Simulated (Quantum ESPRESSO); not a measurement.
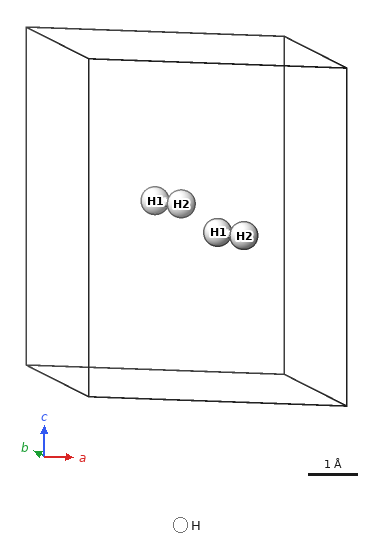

**Figure 1.** The starting structure (ball-and-stick view of the cell of the calculation, with the vacuum cut short, seen slightly off an axis; atoms are numbered from 1 in the order of the input). An atom can appear more than once, as a periodic image.

**Geometry relaxation, with input and output: H2 (part 1 of 2)**

- system: H2 (2 atoms in the cell)
- method: Kohn-Sham DFT of a periodic cell, PBE with D3(BJ), JTH 2.0 PBE, no spin polarisation (Quantum ESPRESSO 7.5)

The structure derives from an entry of the Crystallography Open Database.

Input file
```
&CONTROL
  calculation = 'relax'
  prefix = 'pwscf'
  outdir = './tmp'
  pseudo_dir = './pseudo'
  tprnfor = .true.
  disk_io = 'low'
  nstep = 30
  forc_conv_thr = 0.002
  etot_conv_thr = 0.0001
  tefield = .true.
  dipfield = .true.
  max_seconds = 480
/
&SYSTEM
  ibrav = 0
  celldm(1) = 8
  nat = 2
  ntyp = 1
  ecutwfc = 40
  ecutrho = 240
  nbnd = 6
  occupations = 'smearing'
  smearing = 'gaussian'
  degauss = 0.00999582
  vdw_corr = 'grimme-d3'
  dftd3_version = 4
  edir = 3
  emaxpos = 0.1484
  eopreg = 0.0444
  eamp = 0
/
&ELECTRONS
  conv_thr = 4d-08
  electron_maxstep = 150
  mixing_beta = 0.3
  mixing_mode = 'local-TF'
  tqr = .true.
/
&IONS
  upscale = 10
  ion_dynamics = 'bfgs'
/
ATOMIC_SPECIES
H      1.0080 H.GGA_PBE-JTH.UPF
CELL_PARAMETERS alat
  1.3081103440873  -0.0000000000000   0.0000000000000
 -0.6540551720555   1.1328567889423  -0.0000000000000
  0.0000000000000   0.0000000000000   5.3199514038427
ATOMIC_POSITIONS crystal
H      0.4993760700    0.0005581900    0.6705986200
H      0.5829160000   -0.0743081100    0.6705819700
K_POINTS automatic
3 3 1 0 0 0
```

Run on 4 threads of Intel Xeon @ 2.50GHz (Skylake/Cascade Lake), 189 GiB of memory available, shared host.

Command:
```bash
OMP_NUM_THREADS=1 mpirun -n 4 pw.x -in pw.in > pw.out
```

Output
```
This program is part of the open-source Quantum ESPRESSO suite
     for quantum simulation of materials; please cite
         "P. Giannozzi et al., J. Phys.:Condens. Matter 21 395502 (2009);
         "P. Giannozzi et al., J. Phys.:Condens. Matter 29 465901 (2017);
         "P. Giannozzi et al., J. Chem. Phys. 152 154105 (2020);
          URL
     in publications or presentations arising from this work. More details at

     Presently no symmetry can be used with electric field

     file H.GGA_PBE-JTH.UPF: wavefunction(s)  1S 0S 0P renormalized

     Subspace diagonalization in iterative solution of the eigenvalue problem:
     a serial algorithm will be used

     --------------------
     sticks:   dense  smooth     PW     G-vecs:    dense   smooth      PW
     Min         452     300     86                63342    34458    5186
     Max         455     301     88                63345    34469    5194
     Sum        1813    1201    349               253373   137847   20767

     Using Slab Decomposition

     bravais-lattice index     =            0
     lattice parameter (alat)  =       8.0000  a.u.
     unit-cell volume          =    4036.4262 (a.u.)^3
     number of atoms/cell      =            2
     number of atomic types    =            1
     number of electrons       =         2.00
     number of Kohn-Sham states=            6
     kinetic-energy cutoff     =      40.0000  Ry
     charge density cutoff     =     240.0000  Ry
     scf convergence threshold =      4.0E-08
     mixing beta               =       0.3000
     number of iterations used =            8  local-TF  mixing
     energy convergence thresh.=      1.0E-04
     force convergence thresh. =      2.0E-03
     Exchange-correlation= SLA PW PBX PBC
                           (   1   4   3   4   0   0   0)
     nstep                     =           30

     celldm(1)=   8.000000  celldm(2)=   0.000000  celldm(3)=   0.000000
     celldm(4)=   0.000000  celldm(5)=   0.000000  celldm(6)=   0.000000

     crystal axes: (cart. coord. in units of alat)
               a(1) = (   1.308110  -0.000000   0.000000 )
               a(2) = (  -0.654055   1.132857  -0.000000 )
               a(3) = (   0.000000   0.000000   5.319951 )

     reciprocal axes: (cart. coord. in units 2 pi/alat)
               b(1) = (  0.764462  0.441362 -0.000000 )
               b(2) = (  0.000000  0.882724 -0.000000 )
               b(3) = (  0.000000  0.000000  0.187972 )

     PseudoPot. # 1 for H  read from file:
     H.GGA_PBE-JTH.UPF
     Pseudo is Projector augmented-wave + core cor, Zval =  1.0
     Generated using ATOMPAW code
     Shape of augmentation charge: SINC**2
     Using radial grid of  777 points,  3 beta functions with:
                l(1) =   0
                l(2) =   0
                l(3) =   1
     Q(r) pseudized with 0 coefficients

     atomic species   valence    mass     pseudopotential
     H                 1.00     1.00800     H ( 1.00)

     No symmetry found

   Cartesian axes

     site n.     atom                  positions (alat units)
         1        H      tau(   1) = (   0.6528739   0.0006323   3.5675521  )
         2        H      tau(   2) = (   0.8111201  -0.0841804   3.5674635  )

     --------------------------------------------
     DFT-D3 Dispersion Correction (3-body terms):
     --------------------------------------------
       Reference C6 values for interpolation:

         atom   Coordination number   C6
         H          0.912             6.05
         H          0.000            15.18

       Values used:

         atom   Coordination number  R0_AB[au]  C6      C8
         H          0.877            2.062      6.36     76.90
         H          0.877            2.062      6.36     76.90

         Molecular C6 ( Ry / a.u.^6 ) =        25.44

     number of k points=     5  Gaussian smearing, width (Ry)=  0.0100
                       cart. coord. in units 2pi/alat
        k(    1) = (   0.0000000   0.0000000   0.0000000), wk =   0.2222222
        k(    2) = (   0.0000000   0.2942414   0.0000000), wk =   0.4444444
        k(    3) = (   0.2548205   0.1471207   0.0000000), wk =   0.4444444
        k(    4) = (   0.2548205   0.4413621   0.0000000), wk =   0.4444444
        k(    5) = (   0.2548205  -0.1471207   0.0000000), wk =   0.4444444

     Dense  grid:   253373 G-vectors     FFT dimensions: (  54,  54, 216)

     Smooth grid:   137847 G-vectors     FFT dimensions: (  45,  45, 180)
     Real space treatment of Q(r)

     Initializing real-space augmentation for DENSE grid
     Message from routine real_space_q:
     integrated real space q too different from target q
     Largest difference:   0.000099 for atom type # 1

     Initial potential from superposition of free atoms

     starting charge       2.0000, renormalised to       2.0000

     negative rho (up, down):  3.018E-04 0.000E+00

     Adding external electric field

     Computed dipole along edir(3) :
        Dipole                0.0000 Ry au,          0.0000 Debye
        Dipole field          0.0000 Ry au,

        Potential amp.       -0.0000 Ry
        Total length         40.6700 bohr

     Starting wfcs are   10 randomized atomic wfcs
     Checking if some PAW data can be deallocated...

     Self-consistent Calculation

     iteration #  1     ecut=    40.00 Ry     beta= 0.30
     Davidson diagonalization with overlap
     ethr =  1.00E-02,  avg # of iterations =  9.0

     negative rho (up, down):  4.113E-06 0.000E+00

     Adding external electric field

     Computed dipole along edir(3) :
        Dipole                0.0000 Ry au,          0.0000 Debye
        Dipole field          0.0000 Ry au,

        Potential amp.       -0.0000 Ry
        Total length         40.6700 bohr

     total energy              =      -2.36415458 Ry
     estimated scf accuracy    <       0.11199063 Ry

     iteration #  2     ecut=    40.00 Ry     beta= 0.30
     Davidson diagonalization with overlap
     ethr =  5.60E-03,  avg # of iterations =  1.6

     negative rho (up, down):  4.204E-08 0.000E+00

     Adding external electric field

     Computed dipole along edir(3) :
        Dipole                0.0001 Ry au,          0.0001 Debye
        Dipole field          0.0000 Ry au,

        Potential amp.       -0.0000 Ry
        Total length         40.6700 bohr

     total energy              =      -2.32637410 Ry
     estimated scf accuracy    <       0.06839010 Ry

     iteration #  3     ecut=    40.00 Ry     beta= 0.30
     Davidson diagonalization with overlap
     ethr =  3.42E-03,  avg # of iterations =  1.0

     Adding external electric field

     Computed dipole along edir(3) :
        Dipole               -0.0000 Ry au,         -0.0001 Debye
        Dipole field         -0.0000 Ry au,

        Potential amp.        0.0000 Ry
        Total length         40.6700 bohr

     total energy              =      -2.33423384 Ry
     estimated scf accuracy    <       0.00284638 Ry

     iteration #  4     ecut=    40.00 Ry     beta= 0.30
     Davidson diagonalization with overlap
     ethr =  1.42E-04,  avg # of iterations =  7.4

     negative rho (up, down):  1.638E-07 0.000E+00

     Adding external electric field

     Computed dipole along edir(3) :
        Dipole               -0.0001 Ry au,         -0.0002 Debye
        Dipole field         -0.0000 Ry au,

        Potential amp.        0.0000 Ry
        Total length         40.6700 bohr

     total energy              =      -2.33272391 Ry
     estimated scf accuracy    <       0.00292955 Ry

     iteration #  5     ecut=    40.00 Ry     beta= 0.30
     Davidson diagonalization with overlap
     ethr =  1.42E-04,  avg # of iterations =  1.4

     negative rho (up, down):  1.567E-02 0.000E+00

     Adding external electric field

     Computed dipole along edir(3) :
        Dipole               -0.0002 Ry au,         -0.0004 Debye
        Dipole field         -0.0000 Ry au,

        Potential amp.        0.0000 Ry
        Total length         40.6700 bohr

     total energy              =      -2.33330171 Ry
     estimated scf accuracy    <       0.00041447 Ry

     iteration #  6     ecut=    40.00 Ry     beta= 0.30
     Davidson diagonalization with overlap
     ethr =  2.07E-05,  avg # of iterations =  9.8

     negative rho (up, down):  9.554E-03 0.000E+00

     Adding external electric field

     Computed dipole along edir(3) :
        Dipole               -0.0001 Ry au,         -0.0003 Debye
        Dipole field         -0.0000 Ry au,

        Potential amp.        0.0000 Ry
        Total length         40.6700 bohr

     total energy              =      -2.33329720 Ry
     estimated scf accuracy    <       0.00018943 Ry

     iteration #  7     ecut=    40.00 Ry     beta= 0.30
     Davidson diagonalization with overlap
     ethr =  9.47E-06,  avg # of iterations =  2.2

     negative rho (up, down):  5.493E-03 0.000E+00

     Adding external electric field

     Computed dipole along edir(3) :
        Dipole               -0.0001 Ry au,         -0.0002 Debye
        Dipole field         -0.0000 Ry au,

        Potential amp.        0.0000 Ry
        Total length         40.6700 bohr

     total energy              =      -2.33309588 Ry
     estimated scf accuracy    <       0.00032784 Ry

     iteration #  8     ecut=    40.00 Ry     beta= 0.30
     Davidson diagonalization with overlap
     ethr =  9.47E-06,  avg # of iterations =  5.6

     negative rho (up, down):  1.532E-03 0.000E+00

     Adding external electric field

     Computed dipole along edir(3) :
        Dipole               -0.0000 Ry au,         -0.0001 Debye
        Dipole field         -0.0000 Ry au,

        Potential amp.        0.0000 Ry
        Total length         40.6700 bohr

     total energy              =      -2.33317433 Ry
     estimated scf accuracy    <       0.00001076 Ry

     iteration #  9     ecut=    40.00 Ry     beta= 0.30
     Davidson diagonalization with overlap
     ethr =  5.38E-07,  avg # of iterations =  7.8

     negative rho (up, down):  8.903E-04 0.000E+00

     Adding external electric field

     Computed dipole along edir(3) :
        Dipole               -0.0000 Ry au,         -0.0000 Debye
        Dipole field         -0.0000 Ry au,

        Potential amp.        0.0000 Ry
        Total length         40.6700 bohr

     total energy              =      -2.33313029 Ry
     estimated scf accuracy    <       0.00010492 Ry

     iteration # 10     ecut=    40.00 Ry     beta= 0.30
     Davidson diagonalization with overlap
     ethr =  5.38E-07,  avg # of iterations =  3.0

     negative rho (up, down):  6.122E-04 0.000E+00

     Adding external electric field

     Computed dipole along edir(3) :
        Dipole               -0.0000 Ry au,         -0.0000 Debye
        Dipole field         -0.0000 Ry au,

        Potential amp.        0.0000 Ry
        Total length         40.6700 bohr

     total energy              =      -2.33314596 Ry
     estimated scf accuracy    <       0.00000024 Ry

     iteration # 11     ecut=    40.00 Ry     beta= 0.30
     Davidson diagonalization with overlap
     ethr =  1.21E-08,  avg # of iterations =  3.8

     negative rho (up, down):  5.973E-04 0.000E+00

     Adding external electric field

     Computed dipole along edir(3) :
        Dipole               -0.0000 Ry au,         -0.0000 Debye
        Dipole field         -0.0000 Ry au,

        Potential amp.        0.0000 Ry
        Total length         40.6700 bohr

     End of self-consistent calculation

          k = 0.0000 0.0000 0.0000 ( 17269 PWs)   bands (ev):

   -10.2666  -0.3683  -0.1384  -0.0168   0.5963   0.8925

          k = 0.0000 0.2942 0.0000 ( 17252 PWs)   bands (ev):

   -10.2510  -0.0476   0.5757   0.6237   1.2400   1.3018

          k = 0.2548 0.1471 0.0000 ( 17252 PWs)   bands (ev):

   -10.2508  -0.0738   0.5758   0.6208   1.2309   1.3020

          k = 0.2548 0.4414 0.0000 ( 17268 PWs)   bands (ev):

   -10.2418   0.0723   0.8438   1.7143   1.9396   2.0579

          k = 0.2548-0.1471 0.0000 ( 17252 PWs)   bands (ev):

   -10.2486  -0.3451   0.5775   0.6034   1.2046   1.3048

     the Fermi energy is    -4.1044 ev

!    total energy              =      -2.33314692 Ry
     total all-electron energy =        -2.333147 Ry
     estimated scf accuracy    <       0.00000003 Ry
     smearing contrib. (-TS)   =      -0.00000000 Ry
     internal energy E=F+TS    =      -2.33314692 Ry

     The total energy is F=E-TS. E is the sum of the following terms:
     one-electron contribution =      -5.52117264 Ry
     hartree contribution      =       2.88429842 Ry
     xc contribution           =      -1.36726270 Ry
     ewald contribution        =       1.67162430 Ry
     DFT-D3 Dispersion         =      -0.00025887 Ry
     electric field correction =       0.00000000 Ry
     one-center paw contrib.   =      -0.00037543 Ry

     convergence has been achieved in  11 iterations

     negative rho (up, down):  5.973E-04 0.000E+00

     Forces acting on atoms (cartesian axes, Ry/au):

     atom    1 type  1   force =     0.01070849   -0.00576333    0.00001993
     atom    2 type  1   force =    -0.01070849    0.00576333   -0.00001993

     Total force =     0.017198     Total SCF correction =     0.000030

     BFGS Geometry Optimization
     Energy error            =      3.0E-04 Ry
     Gradient error          =      1.1E-02 Ry/Bohr

     number of scf cycles    =   1
     number of bfgs steps    =   0

     energy             new  =      -2.3331469169 Ry

     new trust radius        =       0.0121609299 bohr
     new conv_thr            =       0.0000000400 Ry

ATOMIC_POSITIONS (crystal)
H                0.5000813842       -0.0000777391        0.6705990882
H                0.5822106858       -0.0736721809        0.6705815018

     NEW-OLD atomic charge density approx. for the potential

     negative rho (up, down):  5.973E-04 0.000E+00

     Adding external electric field

     Computed dipole along edir(3) :
        Dipole               -0.0000 Ry au,         -0.0000 Debye
        Dipole field         -0.0000 Ry au,

        Potential amp.        0.0000 Ry
        Total length         40.6700 bohr

     Initializing real-space augmentation for DENSE grid
     Message from routine real_space_q:
     integrated real space q too different from target q
     Largest difference:   0.000096 for atom type # 1

     Self-consistent Calculation

     iteration #  1     ecut=    40.00 Ry     beta= 0.30
     Davidson diagonalization with overlap
     ethr =  1.00E-06,  avg # of iterations =  3.0
```

Time and hardware: the PBE+D3(BJ) relaxation behind this (2 atoms in its input) took 51 s (wall time) on 4 MPI ranks of Intel Xeon at 2.5 GHz (Skylake/Cascade Lake). The machine was shared with other jobs, which can slow a run.
